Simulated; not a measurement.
Run report: Al$_{9}$C, geometry relaxation (part 1 of 2)

System: Al$_{9}$C (slab, 10 atoms in the cell).
Method: DFT PBEsol, scalar-relativistic, plane waves, PAW, PAW set soft_1, no spin polarisation.

The structure derives from a Materials Project entry. The input holds or restrains some coordinates. Forces given for the steps count only the free coordinates.

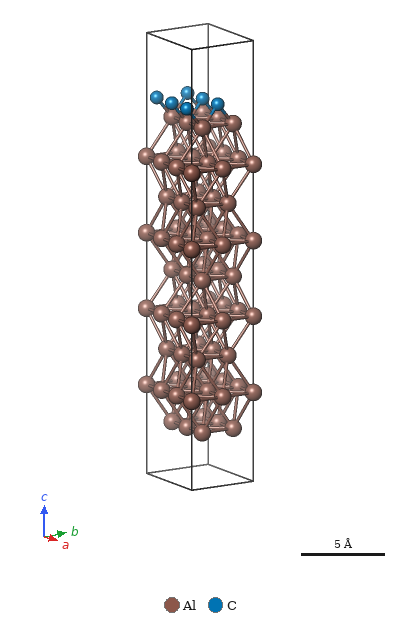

Figure 1. The structure as given in the input (ball-and-stick view of the 3 × 2 repeat of the cell, with the vacuum cut short, seen slightly off an axis). An atom can appear more than once, as a periodic image.

Input
```yaml
crystal:
  lattice:
    - [2.8360890835, 0.0, 0.0]
    - [-1.4180445418, 2.4561251937, 0.0]
    - [0.0, 0.0, 34.1378328992]
  atoms:
    - { symbol: Al, position: [0.3333333333, 0.6666666667, 0.117172054] }
    - { symbol: Al, position: [0.0, 0.0, 0.1854391542] }
    - { symbol: Al, position: [0.6666666667, 0.3333333333, 0.2537062546] }
    - { symbol: Al, position: [0.0, 0.0, 0.3219733548] }
    - { symbol: Al, position: [0.3333333333, 0.6666666667, 0.389666117] }
    - { symbol: Al, position: [0.0, 0.0, 0.4573304552] }
    - { symbol: Al, position: [0.6666666667, 0.3333333333, 0.5260691483] }
    - { symbol: Al, position: [0.0, 0.0, 0.5941774963] }
    - { symbol: Al, position: [0.3333333333, 0.6666666667, 0.6631303447] }
    - { symbol: C, position: [0.3333333333, 1.1666666667, 0.7016554631] }
basis:
  ecutwfc: 420
kpoints:
  mp_grid: { grid: [12, 12, 1] }
hamiltonian:
  xc: pbesol
  pseudopotentials: { kind: paw, paw: { folder: soft_1 } }
scf:
  occupations: { method: gaussian, width: 0.1 }
output:
  forces: true
  eigenvalues: true
relax:
  adjacent_minimum: "off"
  f_tol: 0.025
  max_steps: 16
  constraints: [{ sites: [0, 1, 2, 3, 4, 5, 6, 7, 8] }, { sites: [9], fix: xy }]
efield:
  axis: 3
  dipole_correction: true
  ramp_width: 0.04
```

Run on 1 thread of Arm Neoverse V2, 24 GiB of memory available, shared host.

Command:
```bash
dft run input.yaml --threads 1 --pin off --max-ram 3072MiB --backend cpu --events-out ev --progress --plain --runs-dir out
```

The program's output
```
Warning: [file] the record states the generating functional pbe (its physics header spells it `PBE`), which answers neither for hamiltonian.xc's functional nor for the pbesol family's — results may be inconsistent (PPs are generated against a specific XC)
Warning: [file] the record states the generating functional pbe (its physics header spells it `PBE`), which answers neither for hamiltonian.xc's functional nor for the pbesol family's — results may be inconsistent (PPs are generated against a specific XC)
Engine: dft, aarch64-unknown-linux-gnu
Pseudopotentials: kind: paw
Pseudopotential: Al, paw, valence charge 3, recommended cutoff 420 eV (normal), [file]
Pseudopotential: C, paw, valence charge 4, recommended cutoff 420 eV (normal), [file]
Functional definition: PBEsol
  exchange = pbesol_x
  correlation = pbesol_c
Crystal: 10 atoms, lattice volume = 237.797 Å³
Basis set: ecut = 420 eV, 4675 PW (Γ), exchange–correlation on 40×40×480 points (8 copies of the dense FFT grid, shifted against one another)
Bands: 26, of which v1, the nominal top of the filled ones, is band 16 counted from 1 (15 counted from 0)
Symmetry: 2 space group operations
Space group: Cm (ITA 8), of the structure as read, at distance tolerance 6.2e-5 Å
k-points: 43 of 144 (time reversal used)
Non-local potential: Al, projectors of the file, l = 0: 2, l = 1: 2, l = 2: 1
Non-local potential: C, projectors of the file, l = 0: 2, l = 1: 2, l = 2: 1
PAW form: soft (Blöchl's): semilocal exchange-correlation on the pseudo side does not see the compensation charge
PAW frozen core: Al, regenerated for the run's functional, and the local potential with it (the file was generated under x = pbe(κ = 0.804, μ = 0.2195149727645171), c = pbe(β = 0.06672455060314922))
PAW frozen core: C, regenerated for the run's functional, and the local potential with it (the file was generated under x = pbe(κ = 0.804, μ = 0.2195149727645171), c = pbe(β = 0.06672455060314922))
PAW one-centre angular grid: Al, 110 points (default); XC on 64 Gauss nodes
PAW one-centre angular grid: C, 110 points (default); XC on 64 Gauss nodes
Initial density: superposition of atomic densities (neutral atoms: chi_scale 0, normalization atom)
Initial wavefunctions: pseudopotential atomic-orbital guess
Functional: x = pbesol(κ = 0.804, μ = 0.12345679012345678), c = pbesol(β = 0.046)
SCF iter   1: F=—  HF=-4964.941649 eV  |F-HF|=—  |Δ(HF+E_count)|=         —  Δρ=5.02e-2  dr2=1.11e2  ethr=3.10e-3  p=-0.000 e·Å  D=-1.65e-8 V/Å  ΔV_dip=0.00 eV  dr2_dipole=1.45e2  V_vac-E_F(+/−)=7.48/7.48 eV  ⟨swp⟩=9.2  Hψ=7687  notcnv=0  defer=6
efield: sawtooth ramp at fractional position 0.8894 (placed from the atoms, in the widest stretch of the axis that holds none; the zero of the levels goes with the place), width 0.0400; the density the first Hamiltonian is built on has a dipole p = -0.000 e·Å; the dipole correction subtracts the counter field D = -1.65e-8 V/Å, which shifts the + side's vacuum level by +0.00 eV against the − side's; the planar-averaged density in the ramp window peaks in size at 2.3e-7 e/Å³
preconditioner: auto → LDOS  [metal: Δε(μ)=0.049 eV  Ē_g=7.520 eV  σ=0.100 eV  W_gap=0.26  n_scr=20 (ndim 8)  ℏωp=13.4 eV  f_vac=0.289  D(μ)=4.65/eV (n_scr^D=20)  β→1.0]
SCF iter   2: F=—  HF=-4963.130939 eV  |F-HF|=—  |Δ(HF+E_count)|=    1.81e0  Δρ=2.13e-2  dr2=1.13e1  ethr=3.10e-3  p=-0.175 e·Å  D=-1.33e-1 V/Å  ΔV_dip=4.55 eV  dr2_dipole=1.58e1  V_vac-E_F(+/−)=7.66/3.11 eV  ⟨swp⟩=3.8  Hψ=2734  notcnv=0  defer=170
SCF iter   3: F=—  HF=-4962.766886 eV  |F-HF|=—  |Δ(HF+E_count)|=   3.64e-1  Δρ=3.78e-3  dr2=1.26e-1  ethr=3.10e-3  p=-0.103 e·Å  D=-7.84e-2 V/Å  ΔV_dip=2.68 eV  dr2_dipole=3.23e-3  V_vac-E_F(+/−)=7.16/4.48 eV  ⟨swp⟩=3.0  Hψ=2264  notcnv=0  defer=177
SCF iter   4: F=—  HF=-4962.752708 eV  |F-HF|=—  |Δ(HF+E_count)|=   1.42e-2  Δρ=1.02e-3  dr2=9.74e-3  ethr=4.08e-4  p=-0.118 e·Å  D=-8.96e-2 V/Å  ΔV_dip=3.06 eV  dr2_dipole=6.79e-3  V_vac-E_F(+/−)=7.15/4.08 eV  ⟨swp⟩=2.7  Hψ=2073  notcnv=0  defer=175
SCF iter   5: F=—  HF=-4962.751909 eV  |F-HF|=—  |Δ(HF+E_count)|=   8.00e-4  Δρ=3.39e-4  dr2=1.44e-3  ethr=3.14e-5  p=-0.117 e·Å  D=-8.88e-2 V/Å  ΔV_dip=3.03 eV  dr2_dipole=1.59e-3  V_vac-E_F(+/−)=7.11/4.08 eV  ⟨swp⟩=2.2  Hψ=1600  notcnv=0  defer=175
SCF iter   6: F=—  HF=-4962.751873 eV  |F-HF|=—  |Δ(HF+E_count)|=   3.61e-5  Δρ=9.76e-5  dr2=5.78e-5  ethr=4.63e-6  p=-0.116 e·Å  D=-8.83e-2 V/Å  ΔV_dip=3.01 eV  dr2_dipole=4.88e-6  V_vac-E_F(+/−)=7.09/4.08 eV  ⟨swp⟩=1.7  Hψ=1261  notcnv=0  defer=175
SCF iter   7: F=-4962.751864 eV  HF=-4962.751877 eV  |F-HF|=1.31e-5  |Δ(HF+E_count)|=   4.71e-6  Δρ=3.33e-5  dr2=1.03e-5  ethr=5.04e-8  p=-0.116 e·Å  D=-8.81e-2 V/Å  ΔV_dip=3.01 eV  dr2_dipole=5.50e-6  V_vac-E_F(+/−)=7.08/4.07 eV  ⟨swp⟩=20.2  Hψ=8821  notcnv=0
SCF 1 converged in 7 iterations: F = -4962.751864 eV  dr2 = 1.03e-5
  greatest PAW one-centre occupation: 0.739 electrons in one spin orbital (limit 2), on the C atom at site 9 (counted from 0), in its partial waves of l = 0
relax step   1: F+E_penalty+E_count = -4962.75186418 eV  Δ(F+E_penalty+E_count) = +0.000e0 eV  max|allowed force component| = 3.342e-1 eV/Å  Δτ_max = 0.0000 Å  (7 SCF iters, dr2 threshold 1.56e-5 eV, accepted)
Initial density: handed on by an earlier stage of this run
Initial wavefunctions: those handed on with the density
iter 1 solved again at ethr=8.88e-5 eV; its pass at ethr=3.10e-3 eV (dr2=2.75e-2 eV) is discarded
SCF iter   1: F=—  HF=-4962.755880 eV  |F-HF|=—  |Δ(HF+E_count)|=         —  Δρ=8.10e-4  dr2=2.73e-2  ethr=8.88e-5  p=-0.116 e·Å  D=-8.81e-2 V/Å  ΔV_dip=3.01 eV  dr2_dipole=2.42e-2  V_vac-E_F(+/−)=7.08/4.07 eV  ⟨swp⟩=1.0  Hψ=3268  notcnv=0  defer=20
efield: sawtooth ramp at fractional position 0.8894 (handed on by an earlier solve), width 0.0400; the density the first Hamiltonian is built on has a dipole p = -0.116 e·Å; the dipole correction subtracts the counter field D = -8.81e-2 V/Å, which shifts the + side's vacuum level by +3.01 eV against the − side's; the planar-averaged density in the ramp window peaks in size at 1.5e-6 e/Å³
preconditioner: auto → LDOS  [metal: Δε(μ)=0.044 eV  Ē_g=7.246 eV  σ=0.100 eV  W_gap=0.24  n_scr=20 (ndim 8)  ℏωp=13.4 eV  f_vac=0.299  D(μ)=3.44/eV (n_scr^D=16)  β→1.0]
SCF iter   2: F=—  HF=-4962.755481 eV  |F-HF|=—  |Δ(HF+E_count)|=   3.99e-4  Δρ=3.95e-4  dr2=4.78e-3  ethr=8.79e-5  p=-0.115 e·Å  D=-8.78e-2 V/Å  ΔV_dip=3.00 eV  dr2_dipole=4.13e-3  V_vac-E_F(+/−)=7.08/4.08 eV  ⟨swp⟩=1.1  Hψ=955  notcnv=0  defer=20
SCF iter   3: F=—  HF=-4962.755373 eV  |F-HF|=—  |Δ(HF+E_count)|=   1.08e-4  Δρ=7.52e-5  dr2=5.21e-5  ethr=1.54e-5  p=-0.116 e·Å  D=-8.79e-2 V/Å  ΔV_dip=3.00 eV  dr2_dipole=8.37e-6  V_vac-E_F(+/−)=7.08/4.07 eV  ⟨swp⟩=1.8  Hψ=1120  notcnv=0  defer=20
SCF iter   4: F=-4962.755347 eV  HF=-4962.755346 eV  |F-HF|=4.49e-7  |Δ(HF+E_count)|=   2.72e-5  Δρ=1.81e-5  dr2=1.19e-6  ethr=2.25e-8  p=-0.116 e·Å  D=-8.81e-2 V/Å  ΔV_dip=3.01 eV  dr2_dipole=1.00e-7  V_vac-E_F(+/−)=7.08/4.07 eV  ⟨swp⟩=13.2  Hψ=7468  notcnv=0
SCF 2 converged in 4 iterations: F = -4962.755347 eV  dr2 = 1.19e-6
relax step   2: F+E_penalty+E_count = -4962.75534666 eV  Δ(F+E_penalty+E_count) = -3.482e-3 eV  max|allowed force component| = 2.391e-1 eV/Å  Δτ_max = 0.0121 Å  (4 SCF iters, dr2 threshold 6.98e-6 eV, accepted)
iter 1 solved again at ethr=6.67e-4 eV; its pass at ethr=3.10e-3 eV (dr2=2.07e-1 eV) is discarded
SCF iter   1: F=—  HF=-4962.762670 eV  |F-HF|=—  |Δ(HF+E_count)|=         —  Δρ=2.12e-3  dr2=2.02e-1  ethr=6.67e-4  p=-0.116 e·Å  D=-8.81e-2 V/Å  ΔV_dip=3.01 eV  dr2_dipole=1.83e-1  V_vac-E_F(+/−)=7.07/4.06 eV  ⟨swp⟩=1.0  Hψ=3354  notcnv=0  defer=124
efield: sawtooth ramp at fractional position 0.8894 (handed on by an earlier solve), width 0.0400; the density the first Hamiltonian is built on has a dipole p = -0.116 e·Å; the dipole correction subtracts the counter field D = -8.81e-2 V/Å, which shifts the + side's vacuum level by +3.01 eV against the − side's; the planar-averaged density in the ramp window peaks in size at 2.1e-6 e/Å³
preconditioner: auto → LDOS  [metal: Δε(μ)=0.019 eV  Ē_g=7.233 eV  σ=0.100 eV  W_gap=0.11  n_scr=20 (ndim 8)  ℏωp=13.4 eV  f_vac=0.299  D(μ)=3.84/eV (n_scr^D=18)  β→1.0]
SCF iter   2: F=—  HF=-4962.759738 eV  |F-HF|=—  |Δ(HF+E_count)|=   2.93e-3  Δρ=8.76e-4  dr2=1.62e-2  ethr=6.53e-4  p=-0.115 e·Å  D=-8.77e-2 V/Å  ΔV_dip=2.99 eV  dr2_dipole=1.38e-2  V_vac-E_F(+/−)=7.08/4.08 eV  ⟨swp⟩=1.1  Hψ=952  notcnv=0  defer=124
SCF iter   3: F=—  HF=-4962.759059 eV  |F-HF|=—  |Δ(HF+E_count)|=   6.79e-4  Δρ=2.05e-4  dr2=3.51e-4  ethr=5.23e-5  p=-0.115 e·Å  D=-8.77e-2 V/Å  ΔV_dip=2.99 eV  dr2_dipole=4.98e-5  V_vac-E_F(+/−)=7.07/4.07 eV  ⟨swp⟩=2.0  Hψ=1287  notcnv=0  defer=124
SCF iter   4: F=—  HF=-4962.758958 eV  |F-HF|=—  |Δ(HF+E_count)|=   1.01e-4  Δρ=5.26e-5  dr2=1.27e-5  ethr=1.13e-6  p=-0.116 e·Å  D=-8.81e-2 V/Å  ΔV_dip=3.01 eV  dr2_dipole=4.17e-7  V_vac-E_F(+/−)=7.08/4.07 eV  ⟨swp⟩=2.0  Hψ=1594  notcnv=0  defer=124
iter 5 did not close the SCF: its close was put off until two iterations running show no level that it waits for move by more than its bar (scf_convergence_deferred on its scf_iter line)
SCF iter   5: F=-4962.758962 eV  HF=-4962.758963 eV  |F-HF|=7.89e-7  |Δ(HF+E_count)|=   5.39e-6  Δρ=1.11e-5  dr2=1.01e-6  ethr=1.15e-8  p=-0.116 e·Å  D=-8.83e-2 V/Å  ΔV_dip=3.01 eV  dr2_dipole=1.84e-7  V_vac-E_F(+/−)=7.09/4.07 eV  ⟨swp⟩=14.5  Hψ=7511  notcnv=0
SCF iter   6: F=-4962.758963 eV  HF=-4962.758963 eV  |F-HF|=1.32e-7  |Δ(HF+E_count)|=   1.60e-7  Δρ=2.23e-6  dr2=8.84e-8  ethr=3.27e-9  p=-0.116 e·Å  D=-8.83e-2 V/Å  ΔV_dip=3.02 eV  dr2_dipole=7.70e-8  V_vac-E_F(+/−)=7.09/4.07 eV  ⟨swp⟩=4.6  Hψ=4219  notcnv=0
SCF 3 converged in 6 iterations: F = -4962.758963 eV  dr2 = 8.84e-8
relax step   3: F+E_penalty+E_count = -4962.75896323 eV  Δ(F+E_penalty+E_count) = -3.617e-3 eV  max|allowed force component| = 8.837e-4 eV/Å  Δτ_max = 0.0309 Å  (6 SCF iters, dr2 threshold 3.57e-6 eV, accepted)
iter 1 solved again at ethr=2.46e-10 eV; its pass at ethr=3.10e-3 eV (dr2=7.62e-8 eV) is discarded
SCF iter   1: F=—  HF=-4962.758964 eV  |F-HF|=—  |Δ(HF+E_count)|=         —  Δρ=2.33e-6  dr2=7.52e-8  ethr=2.46e-10  p=-0.116 e·Å  D=-8.83e-2 V/Å  ΔV_dip=3.02 eV  dr2_dipole=5.87e-8  V_vac-E_F(+/−)=7.09/4.07 eV  ⟨swp⟩=1.0  Hψ=3270  notcnv=0
efield: sawtooth ramp at fractional position 0.8894 (handed on by an earlier solve), width 0.0400; the density the first Hamiltonian is built on has a dipole p = -0.116 e·Å; the dipole correction subtracts the counter field D = -8.83e-2 V/Å, which shifts the + side's vacuum level by +3.02 eV against the − side's; the planar-averaged density in the ramp window peaks in size at 1.9e-6 e/Å³
preconditioner: auto → LDOS  [metal: Δε(μ)=0.021 eV  Ē_g=7.238 eV  σ=0.100 eV  W_gap=0.12  n_scr=20 (ndim 8)  ℏωp=13.4 eV  f_vac=0.299  D(μ)=3.61/eV (n_scr^D=18)  β→1.0]
SCF iter   2: F=-4962.758963 eV  HF=-4962.758963 eV  |F-HF|=1.55e-8  |Δ(HF+E_count)|=   1.38e-7  Δρ=1.32e-6  dr2=1.70e-8  ethr=2.43e-10  p=-0.116 e·Å  D=-8.83e-2 V/Å  ΔV_dip=3.02 eV  dr2_dipole=7.37e-9  V_vac-E_F(+/−)=7.09/4.07 eV  ⟨swp⟩=6.6  Hψ=4281  notcnv=0
SCF 4 converged in 2 iterations: F = -4962.758963 eV  dr2 = 1.70e-8
relax step   4: F+E_penalty+E_count = -4962.75896337 eV  Δ(F+E_penalty+E_count) = -1.370e-7 eV  max|allowed force component| = 8.522e-4 eV/Å  Δτ_max = 0.0000 Å  (2 SCF iters, accepted)
```

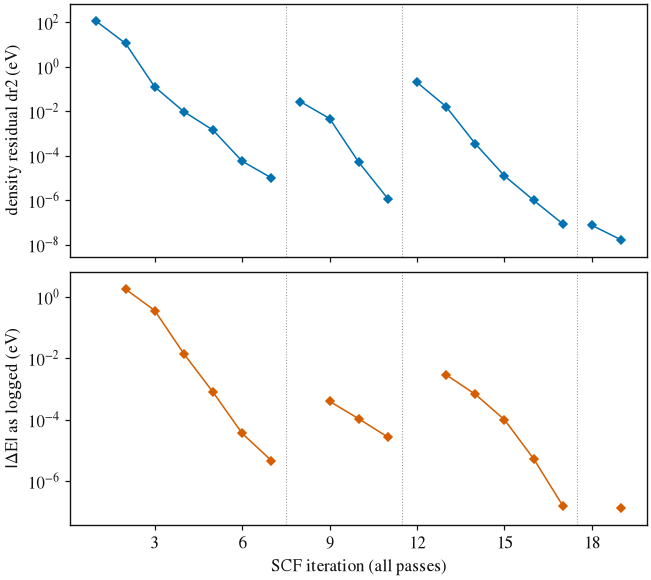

Figure 2. Convergence of the self-consistent field: density residual dr2 and size of the energy change against the SCF iteration. The dotted lines part the SCF passes of the relaxation: geometry steps, rejected trials and re-solves on a re-selected basis. The passes take 7, 4, 6 and 2 iterations.

Cost: the PBEsol relaxation behind this (10 atoms in its input) took 86 s on one thread of Arm Neoverse V2. The machine was shared with other jobs. The program was a development build.
